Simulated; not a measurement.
# Ge_O (−1) in a 72-atom cell of ZnO (P6_3mc)

How does the lattice of ZnO (P6_3mc) respond to Ge_O at charge −1, and which states lie at the filling edge? The model is a cell of 72 host atoms with 1 O taken out and 1 Ge put in.

Main program and level: unnamed code; plane-wave PAW DFT, r2SCAN; relaxation and single points of a defect supercell at fixed charge in a uniform background.

### 1. The starting structure

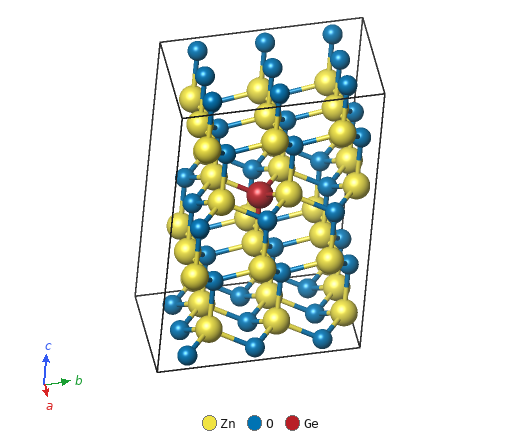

The cell as given, slightly off an axis (zinc yellow, oxygen blue, germanium red). Some periodic images of atoms are drawn too.

The cell holds 72 atoms: 36 Zn, 35 O and 1 Ge. Cell: a = 9.705 Å, b = 9.705 Å, c = 10.424 Å, α = 90.0°, β = 90.0°, γ = 120.0°. It derives from ZnO (space group P6_3mc). Nearest the centre at fractional (0.556, 0.444, 0.440): Ge35 at 0.00 Å, Zn30 at 1.97 Å, Zn62 at 1.97 Å, Zn38 at 1.97 Å, Zn33 at 1.98 Å, O32 at 3.21 Å, O64 at 3.21 Å, O28 at 3.21 Å. The cell carries charge −1.

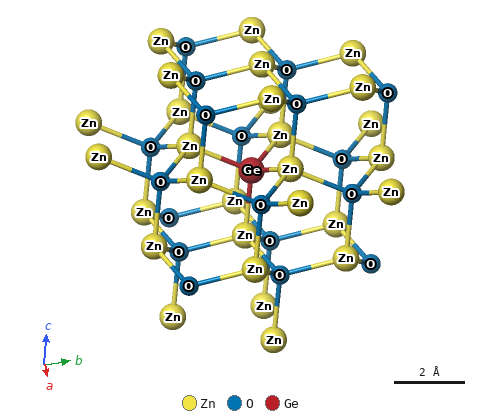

The atoms within 5 Å of the centre.

Known beforehand: the electronic dielectric constant, (5.30, 5.30, 5.34), and the static one, (10.07, 10.07, 10.93), from a response run on this crystal (DFPT, PBEsol) at that run's own cell.

The cell's shortest repeat is 9.7 Å.

The total moment is held at 1 μB.

### 2. Relaxation, r2SCAN

Each atom starts 0.05 Å or so off its site in a random direction: a symmetric start keeps its symmetry, and would miss off-centre moves and Jahn–Teller distortions. Forces are taken at one point at (¼, ¼, ¼). The cell holds 1 electron more than the neutral one, with a uniform background that keeps it neutral on the whole. The electron count is odd, so at least one spin is unpaired; this run locks the moment at 1 μB.

The input, qm1_M1.relax/input.yaml:

```yaml
crystal:
  lattice:
    - [9.70468648, 0.0, 0.0]
    - [-4.85234324, 8.40450503, 0.0]
    - [0.0, 0.0, 10.424417]
  atoms:
    - { symbol: Zn, position: [0.22222222, 0.11111111, 0.25020876] }
    - { symbol: Zn, position: [0.11111111, 0.22222222, 0.00020876] }
    - { symbol: O, position: [0.22222222, 0.11111111, 0.43994624] }
    - { symbol: O, position: [0.11111111, 0.22222222, 0.18994624] }
    - { symbol: Zn, position: [0.22222222, 0.11111111, 0.75020876] }
    - { symbol: Zn, position: [0.11111111, 0.22222222, 0.50020876] }
    - { symbol: O, position: [0.22222222, 0.11111111, 0.93994624] }
    - { symbol: O, position: [0.11111111, 0.22222222, 0.68994624] }
    - { symbol: Zn, position: [0.22222222, 0.44444444, 0.25020876] }
    - { symbol: Zn, position: [0.11111111, 0.55555556, 0.00020876] }
    - { symbol: O, position: [0.22222222, 0.44444444, 0.43994624] }
    - { symbol: O, position: [0.11111111, 0.55555556, 0.18994624] }
    - { symbol: Zn, position: [0.22222222, 0.44444444, 0.75020876] }
    - { symbol: Zn, position: [0.11111111, 0.55555556, 0.50020876] }
    - { symbol: O, position: [0.22222222, 0.44444444, 0.93994624] }
    - { symbol: O, position: [0.11111111, 0.55555556, 0.68994624] }
    - { symbol: Zn, position: [0.22222222, 0.77777778, 0.25020876] }
    - { symbol: Zn, position: [0.11111111, 0.88888889, 0.00020876] }
    - { symbol: O, position: [0.22222222, 0.77777778, 0.43994624] }
    - { symbol: O, position: [0.11111111, 0.88888889, 0.18994624] }
    - { symbol: Zn, position: [0.22222222, 0.77777778, 0.75020876] }
    - { symbol: Zn, position: [0.11111111, 0.88888889, 0.50020876] }
    - { symbol: O, position: [0.22222222, 0.77777778, 0.93994624] }
    - { symbol: O, position: [0.11111111, 0.88888889, 0.68994624] }
    - { symbol: Zn, position: [0.55555556, 0.11111111, 0.25020876] }
    - { symbol: Zn, position: [0.44444444, 0.22222222, 0.00020876] }
    - { symbol: O, position: [0.55555556, 0.11111111, 0.43994624] }
    - { symbol: O, position: [0.44444444, 0.22222222, 0.18994624] }
    - { symbol: Zn, position: [0.55555556, 0.11111111, 0.75020876] }
    - { symbol: Zn, position: [0.44444444, 0.22222222, 0.50020876] }
    - { symbol: O, position: [0.55555556, 0.11111111, 0.93994624] }
    - { symbol: O, position: [0.44444444, 0.22222222, 0.68994624] }
    - { symbol: Zn, position: [0.55555556, 0.44444444, 0.25020876] }
    - { symbol: Zn, position: [0.44444444, 0.55555556, 0.00020876] }
    - { symbol: Ge, position: [0.55555556, 0.44444444, 0.43994624] }
    - { symbol: O, position: [0.44444444, 0.55555556, 0.18994624] }
    - { symbol: Zn, position: [0.55555556, 0.44444444, 0.75020876] }
    - { symbol: Zn, position: [0.44444444, 0.55555556, 0.50020876] }
    - { symbol: O, position: [0.55555556, 0.44444444, 0.93994624] }
    - { symbol: O, position: [0.44444444, 0.55555556, 0.68994624] }
    - { symbol: Zn, position: [0.55555556, 0.77777778, 0.25020876] }
    - { symbol: Zn, position: [0.44444444, 0.88888889, 0.00020876] }
    - { symbol: O, position: [0.55555556, 0.77777778, 0.43994624] }
    - { symbol: O, position: [0.44444444, 0.88888889, 0.18994624] }
    - { symbol: Zn, position: [0.55555556, 0.77777778, 0.75020876] }
    - { symbol: Zn, position: [0.44444444, 0.88888889, 0.50020876] }
    - { symbol: O, position: [0.55555556, 0.77777778, 0.93994624] }
    - { symbol: O, position: [0.44444444, 0.88888889, 0.68994624] }
    - { symbol: Zn, position: [0.88888889, 0.11111111, 0.25020876] }
    - { symbol: Zn, position: [0.77777778, 0.22222222, 0.00020876] }
    - { symbol: O, position: [0.88888889, 0.11111111, 0.43994624] }
    - { symbol: O, position: [0.77777778, 0.22222222, 0.18994624] }
    - { symbol: Zn, position: [0.88888889, 0.11111111, 0.75020876] }
    - { symbol: Zn, position: [0.77777778, 0.22222222, 0.50020876] }
    - { symbol: O, position: [0.88888889, 0.11111111, 0.93994624] }
    - { symbol: O, position: [0.77777778, 0.22222222, 0.68994624] }
    - { symbol: Zn, position: [0.88888889, 0.44444444, 0.25020876] }
    - { symbol: Zn, position: [0.77777778, 0.55555556, 0.00020876] }
    - { symbol: O, position: [0.88888889, 0.44444444, 0.43994624] }
    - { symbol: O, position: [0.77777778, 0.55555556, 0.18994624] }
    - { symbol: Zn, position: [0.88888889, 0.44444444, 0.75020876] }
    - { symbol: Zn, position: [0.77777778, 0.55555556, 0.50020876] }
    - { symbol: O, position: [0.88888889, 0.44444444, 0.93994624] }
    - { symbol: O, position: [0.77777778, 0.55555556, 0.68994624] }
    - { symbol: Zn, position: [0.88888889, 0.77777778, 0.25020876] }
    - { symbol: Zn, position: [0.77777778, 0.88888889, 0.00020876] }
    - { symbol: O, position: [0.88888889, 0.77777778, 0.43994624] }
    - { symbol: O, position: [0.77777778, 0.88888889, 0.18994624] }
    - { symbol: Zn, position: [0.88888889, 0.77777778, 0.75020876] }
    - { symbol: Zn, position: [0.77777778, 0.88888889, 0.50020876] }
    - { symbol: O, position: [0.88888889, 0.77777778, 0.93994624] }
    - { symbol: O, position: [0.77777778, 0.88888889, 0.68994624] }
  host:
    repeats: [3, 3, 2]
    atoms:
      - { symbol: Zn, position: [0.66666667, 0.33333333, 0.50041752] }
      - { symbol: Zn, position: [0.33333333, 0.66666667, 0.00041752] }
      - { symbol: O, position: [0.66666667, 0.33333333, 0.87989248] }
      - { symbol: O, position: [0.33333333, 0.66666667, 0.37989248] }
total_charge: -1
basis:
  ecutwfc: 500
  xc_grid: 2
hamiltonian:
  xc: r2scan
  pseudopotentials: { kind: paw, paw: { folder: soft_1 } }
kpoints:
  mp_grid: { grid: [1, 1, 1], shift: [0.25, 0.25, 0.25] }
magnetization:
  spin_polarized: true
  initial_magnetization: 1
  spin_locking: { lock_magnetization: hard }
scf:
  occupations: { method: fixed }
  max_iter: 100
output:
  forces: true
  charged_corrections:
    epsilon: [5.3, 5.3, 5.34]
    static_epsilon: [10.07, 10.07, 10.93]
    defect_position: [0.555556, 0.444444, 0.439946]
relax:
  f_tol: 0.02
  max_steps: 80
  random_displacement: { amplitude: 0.05, seed: 5745 }
checkpoint:
  write: "../qm1_M1.relax.run"
  compress: false
  write_wavefunctions: true
  write_every: 100000
```

Command:

```bash
dft run input.yaml --threads 4 --pin off --max-ram 15073MiB --backend cpu --events-out ev --progress --plain --runs-dir out
```

Numbers of over 12 decimals in the logs are rounded to 6 here.

The program printed:

```text
[... repeated set-up lines and file paths are left out, and long positions are rounded to six places ...]
Warning: This run holds its total moment fixed (magnetization.spin_locking.lock_magnetization: hard) and mixes its density by anderson or broyden (scf.mixing.algorithm, typed or taken by auto). [...]
Engine: dft, aarch64-unknown-linux-gnu
Pseudopotentials: kind: paw
Pseudopotential: Zn, paw, valence charge 12, recommended cutoff 500 eV (meta_gga), soft_1/Zn.paw
Pseudopotential: O, paw, valence charge 6, recommended cutoff 500 eV (meta_gga), soft_1/O.paw
Pseudopotential: Ge, paw, valence charge 14, recommended cutoff 500 eV (meta_gga), soft_1/Ge.paw
Functional definition: r2SCAN
  parameter k0 = 0.174
  parameter k1 = 0.065
  parameter a1 = 4.9479
  exchange = r2scan_x(k0 = k0, k1 = k1, a1 = a1)
  correlation = r2scan_c
Crystal: 72 atoms, lattice volume = 850.248 Å³
Basis set: ecut = 500 eV, 21561 PW (Γ), exchange–correlation on 144×144×160 points (8 copies of the dense FFT grid, shifted against one another)
Bands: 401, of which v1, the nominal top of the filled ones, is band 329 counted from 1 (328 counted from 0)
Symmetry: 1 space group operations
k-points: 1
Non-local potential: Zn, projectors of the file, l = 0: 2, l = 1: 2, l = 2: 3, l = 3: 1
Non-local potential: O, projectors of the file, l = 0: 2, l = 1: 2, l = 2: 1
Non-local potential: Ge, projectors of the file, l = 0: 2, l = 1: 2, l = 2: 3, l = 3: 1
PAW form: soft (Blöchl's): semilocal exchange-correlation on the pseudo side does not see the compensation charge
PAW frozen core: Zn, regenerated for the run's functional (the file was generated under x = pbe(κ = 0.804, μ = 0.219515), c = pbe(β = 0.066725))
PAW frozen core: O, regenerated for the run's functional (the file was generated under x = pbe(κ = 0.804, μ = 0.219515), c = pbe(β = 0.066725))
PAW frozen core: Ge, regenerated for the run's functional (the file was generated under x = pbe(κ = 0.804, μ = 0.219515), c = pbe(β = 0.066725))
PAW one-centre angular grid: Zn, 590 points (default); XC on 160 Gauss nodes
PAW one-centre angular grid: O, 302 points (default); XC on 160 Gauss nodes
PAW one-centre angular grid: Ge, 590 points (default); XC on 160 Gauss nodes
Initial density: superposition of atomic densities (chi_scale 0.1, normalization cell, long waves kept (reshape's long-wave potential 0.68 eV rms))
Starting moments: Σ|m| = 1 μB on 72 of 72 sites
Initial wavefunctions: pseudopotential atomic-orbital guess
Functional: x = r2scan, c = r2scan; τ floored in thin density (d = 2e-4 eV/Å³)
SCF iter   1: F=—  HF=-143956.745645 eV  |F-HF|=—  |Δ(HF+E_count)|=         —  Δρ=5.92e-2 (↑5.75e-2 ↓5.92e-2)  dr2=9.85e1  dr2_τ=3.57e-1  dr2_m=6.19e-2  M=1.000 μB ∫|m|=1.069 μB  β_m=1.20  ethr=3.10e-3  ⟨swp⟩=6.0  Hψ=3352  notcnv=0  defer=140
preconditioner: auto → Resta (q_TF=auto, 2.614 Å⁻¹)  ε∞=5.7  [insulator: Δε(μ)=0.126 eV  Ē_g=14.994 eV  n_scr=242 (ndim 8)  ℏωp=32.6 eV  f_vac=0.000  ε∞_Penn≈5.7]
spin=Collinear: Resta preconditioning applied to the charge; magnetization (m = ρ↑ − ρ↓) channel mixes plain (no charge-response kernel on spin).
SCF iter   2: F=—  HF=-143939.347240 eV  |F-HF|=—  |Δ(HF+E_count)|=    1.74e1  Δρ=3.15e-2 (↑3.15e-2 ↓3.08e-2)  dr2=4.05e1  dr2_τ=9.04e-2  dr2_m=1.45e-2  M=1.000 μB ∫|m|=1.185 μB  β_m=1.20  ethr=3.10e-3  ⟨swp⟩=3.0  Hψ=1549  notcnv=0  defer=139  κ⁻¹=1.0e0(r=1)
SCF iter   3: F=—  HF=-143934.019574 eV  |F-HF|=—  |Δ(HF+E_count)|=    5.33e0  Δρ=1.03e-2 (↑9.19e-3 ↓1.03e-2)  dr2=4.36e0  dr2_τ=1.74e-2  dr2_m=7.32e-2  M=1.000 μB ∫|m|=1.310 μB  β_m=1.20  ethr=3.10e-3  ⟨swp⟩=3.0  Hψ=1467  notcnv=0  defer=141  κ⁻¹=5.0e-2(r=2)
SCF iter   4: F=—  HF=-143933.321821 eV  |F-HF|=—  |Δ(HF+E_count)|=   6.98e-1  Δρ=5.66e-3 (↑5.66e-3 ↓5.36e-3)  dr2=1.13e0  dr2_τ=9.15e-3  dr2_m=3.26e-2  M=1.000 μB ∫|m|=1.232 μB  β_m=1.20  ethr=6.64e-4  ⟨swp⟩=2.5  Hψ=1540  notcnv=0  defer=141  κ⁻¹=2.0e-2(r=3)
SCF iter   5: F=—  HF=-143933.467116 eV  |F-HF|=—  |Δ(HF+E_count)|=   1.45e-1  Δρ=3.65e-3 (↑3.65e-3 ↓3.61e-3)  dr2=2.77e-1  dr2_τ=2.52e-3  dr2_m=5.82e-3  M=1.000 μB ∫|m|=1.174 μB  β_m=1.20  ethr=1.72e-4  ⟨swp⟩=3.0  Hψ=1330  notcnv=0  defer=141  κ⁻¹=4.1e-3(r=4)
SCF iter   6: F=—  HF=-143933.603150 eV  |F-HF|=—  |Δ(HF+E_count)|=   1.36e-1  Δρ=2.48e-3 (↑2.42e-3 ↓2.48e-3)  dr2=1.25e-1  dr2_τ=1.03e-3  dr2_m=8.26e-4  M=1.000 μB ∫|m|=1.143 μB  β_m=1.20  ethr=4.22e-5  ⟨swp⟩=2.5  Hψ=1460  notcnv=0  defer=141  κ⁻¹=9.6e-4(r=5)
SCF iter   7: F=—  HF=-143933.657061 eV  |F-HF|=—  |Δ(HF+E_count)|=   5.39e-2  Δρ=1.32e-3 (↑1.01e-3 ↓1.32e-3)  dr2=4.34e-2  dr2_τ=2.06e-4  dr2_m=7.89e-4  M=1.000 μB ∫|m|=1.126 μB  β_m=1.20  ethr=1.90e-5  ⟨swp⟩=3.0  Hψ=1289  notcnv=0  defer=141  κ⁻¹=2.0e-4(r=6)
SCF iter   8: F=—  HF=-143933.656052 eV  |F-HF|=—  |Δ(HF+E_count)|=   1.01e-3  Δρ=1.15e-3 (↑7.36e-4 ↓1.15e-3)  dr2=3.93e-2  dr2_τ=1.04e-4  dr2_m=6.41e-4  M=1.000 μB ∫|m|=1.129 μB  β_m=1.20  ethr=6.60e-6  ⟨swp⟩=2.5  Hψ=1328  notcnv=0  defer=141  κ⁻¹=2.5e-5(r=7)
SCF iter   9: F=—  HF=-143933.654459 eV  |F-HF|=—  |Δ(HF+E_count)|=   1.59e-3  Δρ=9.36e-4 (↑6.24e-4 ↓9.36e-4)  dr2=3.09e-2  dr2_τ=6.35e-5  dr2_m=3.40e-4  M=1.000 μB ∫|m|=1.127 μB  β_m=1.20  ethr=5.99e-6  ⟨swp⟩=3.0  Hψ=1331  notcnv=0  defer=141  κ⁻¹=9.4e-6(r=8)
[...]
relax step   8: F+E_penalty+E_count = -143938.78365608 eV  Δ(F+E_penalty+E_count) = -3.495e-3 eV  max|allowed force component| = 1.995e-2 eV/Å  Δτ_max = 0.0140 Å  (10 SCF iters, accepted)
NSCF: frozen V_eff on 1 k-points
the band table was solved once a step of the walk had ended and its energy, with any forces and stress, was formed, with the checks that follow a solve (3061 applications of the Hamiltonian). They found nothing against the state; [...]
iter 1 solved again at ethr=9.51e-12 eV; its pass at ethr=3.10e-3 eV (dr2=6.25e-8 eV) is discarded
SCF iter   1: F=—  HF=-143938.783656 eV  |F-HF|=—  |Δ(HF+E_count)|=         —  Δρ=1.75e-6 (↑1.75e-6 ↓1.69e-6)  dr2=6.24e-8  dr2_τ=2.93e-10  dr2_m=2.95e-10  M=1.000 μB ∫|m|=1.142 μB  β_m=1.20  ethr=9.51e-12  ⟨swp⟩=1.0  Hψ=2232  notcnv=0
SCF iter   2: F=-143938.783656 eV  HF=-143938.783656 eV  |F-HF|=1.21e-8  |Δ(HF+E_count)|=   1.95e-8  Δρ=1.36e-6 (↑1.34e-6 ↓1.36e-6)  dr2=4.11e-8  dr2_τ=1.56e-10  dr2_m=1.22e-11  M=1.000 μB ∫|m|=1.142 μB  ethr=9.51e-12  ⟨swp⟩=3.0  Hψ=2044  notcnv=0
SCF 9 converged in 2 iterations: F = -143938.783656 eV  dr2 = 4.11e-8
NSCF: frozen V_eff on 1 k-points
the band table was solved once a step of the walk had ended and its energy, with any forces and stress, was formed, with the checks that follow a solve (2260 applications of the Hamiltonian). They found nothing against the state; [...]
SCF converged after 2 iterations
Stability not checked: this state was not tested for a lower state beside it, because the mixer in use, unlike msr1, does not test its closes by its own steps (another_mixer; see scf.mixing.algorithm and scf.lower_state_search)
Magnetization: 1.0000 μB (329.0000 up, 328.0000 down)
Absolute magnetization: 1.1548 μB (∫|ρ↑−ρ↓|, with the PAW one-centre terms)
Spin contamination: 0.0065 ħ² per cell (⟨S²⟩ above its minimum at these occupations)
Per-site moments (μB) at R_I (Å): [(9.44432668792688e-5, 0.808757), (3.314044647251321e-5, 0.809204), (-0.000115112, 0.791425), [... 69 left out ...]
Free energy (F): -143938.783656 eV
Harris-Foulkes:  -143938.783656 eV  (|F-HF|=1.21e-8)
Internal energy: -143938.783656 eV  (E = F + TS)
E sigma→0 (E₀):  -143938.783656 eV
Fermi energy:    8.578167 (↑ 8.466016, ↓ 8.578167) eV
--- Per-component energies (eV) ---
  E_band       = 841.735630
  E_kinetic    = 11297.634148
  E_local      = -81365.945455  (includes V_loc(G=0)·N_el)
  E_nonlocal   = 31975.681818
  E_hartree    = 30903.375217
  E_xc         = -5057.660263
  E_vxc        = -5477.324950  (∫ρ·V_xc dr)
  E_paw        = -76863.449659  (= ΣΔE_a)
  E_vpaw       = -17716.549137  (= ΣTr[D̂ρ^β])
  E_aug_tail   = 0.011232  (compensation charges beyond the density's cutoff)
  E_vtau       = 321.481043  (kinetic-family band-sum trace: ∫τ·v_τ [+ j·A + Jᵃ·Aᵃ] dr)
  E_ewald      = -54819.652787
  E_core_change = -8.777907  (= ΣΔE_core)
  E_smearing   = -0.000000  (= −TS)
  E_closure    = -0.000000  (closes the sum)
  E_deformation_potential = -14.388921  (in the stress; not in F)
  Σ components = -143938.783656   (vs F -143938.783656, Δ=0.00e0)
--- Forces (eV/Å), atoms counted from 1 ---
  atom   1  Zn    -0.00630317    -0.00400838     0.01082489
  atom   2  Zn     0.00247601     0.00149973    -0.00932888
  [... 25 atoms left out ...]
  atom  28  O      0.00548730     0.00265438    -0.00315995
  [... 1 atom left out ...]
  atom  30  Zn    -0.00065848     0.00675018     0.00685006
  [... 1 atom left out ...]
  atom  32  O     -0.00801474     0.00169130     0.00432230
  atom  33  Zn    -0.01448000     0.00601558     0.01984784
  [... 1 atom left out ...]
  atom  35  Ge    -0.00905439     0.01139076    -0.00708773
  [... 2 atoms left out ...]
  atom  38  Zn    -0.00254783     0.00379018    -0.01179521
  [... 1 atom left out ...]
  atom  40  O      0.01099264    -0.00825037    -0.00782252
  [... 19 atoms left out ...]
  atom  60  O      0.00205067    -0.00490734    -0.00403673
  [... 1 atom left out ...]
  atom  62  Zn    -0.00764900    -0.00064803     0.00347337
  [... 1 atom left out ...]
  atom  64  O     -0.00537451     0.00213204     0.00120738
  [... 8 atoms left out ...]
  max |Σ_I F_I| component: 6.72e-3 eV/Å
--- Charged-cell corrections in eV (Makov–Payne, q = -1.000 e, ε = [10.070, 10.070, 10.930]) ---
  F (periodic)     = -143938.783656  (uncorrected; the corrections below are reported, never added to it)
  E_corr1          = +0.209311  (monopole, q²α_M/2ε̄L, of the cell on which ε is isotropic)
  F Makov-Payne    = -143938.574345  (F + E_corr1; no measured alignment; for a localised charge, not one spread in a band: unchecked)
  no potential alignment in this run, which stands beside a crystal: run the host's input off dft write-host-input, and read the two finished runs by dft place-levels (neither reads a slab, a wire or a sheet, whose cell leaves a vacuum)
--- Band table (eV) ---
  k-point 0 ↑: bands = ["-14.9945", "-14.9555", "-14.9365", "-14.8135", [... 393 left out ...] "17.7991", "17.8676", "17.9672", "17.9856"]
  k-point 0 ↓: bands = ["-14.8950", "-14.8766", "-14.8550", "-14.8044", [... 393 left out ...] "17.8189", "17.9203", "17.9795", "18.0259"]
--- Relaxed structure (8 steps of the walk, 6 accepted, 0 SCFs on fresh bases) ---
  F+E_penalty+E_count = -143938.78365608 eV   max|allowed force component| = 1.995e-2 eV/Å
  atoms:
    - { symbol: Zn, position: [0.229065, 0.113976, 0.250539] }
    - { symbol: Zn, position: [0.108912, 0.220885, 0.005702] }
    [... 25 atoms left out ...]
    - { symbol: O, position: [0.438828, 0.209935, 0.168661] }
    [... 1 atom left out ...]
    - { symbol: Zn, position: [0.421168, 0.194545, 0.514824] }
    [... 1 atom left out ...]
    - { symbol: O, position: [0.438029, 0.208945, 0.704730] }
    - { symbol: Zn, position: [0.559279, 0.442568, 0.210039] }
    [... 1 atom left out ...]
    - { symbol: Ge, position: [0.554622, 0.443532, 0.428434] }
    [... 2 atoms left out ...]
    - { symbol: Zn, position: [0.428555, 0.569522, 0.520616] }
    [... 1 atom left out ...]
    - { symbol: O, position: [0.438891, 0.560414, 0.707398] }
    [... 19 atoms left out ...]
    - { symbol: O, position: [0.791219, 0.561987, 0.167915] }
    [... 1 atom left out ...]
    - { symbol: Zn, position: [0.804568, 0.577366, 0.513305] }
    [... 1 atom left out ...]
    - { symbol: O, position: [0.789909, 0.561129, 0.703616] }
    [... 8 atoms left out ...]
```

Elapsed: 11 min, on 4 threads of Arm Neoverse V2, shared host; peak memory 5.1 GiB.

(Part 1 of 2 ends here.)

[Logs are printed without paths, hosts, clocks, repeated set-up lines and the standing remarks that a program may print on its own settings, such as how far it seeks lower states.]

[Hosts, paths, dates, database ids (printed as entryN), source tags and the programs' standing remarks are cut or masked in the printed files.]

[A defect's name tells the site on which it was built; relaxed atoms can leave that site.]

[For some hosts the program warned that the k-mesh of the response run may be too coarse for force constants and the static dielectric constant; such warnings are not shown here.]
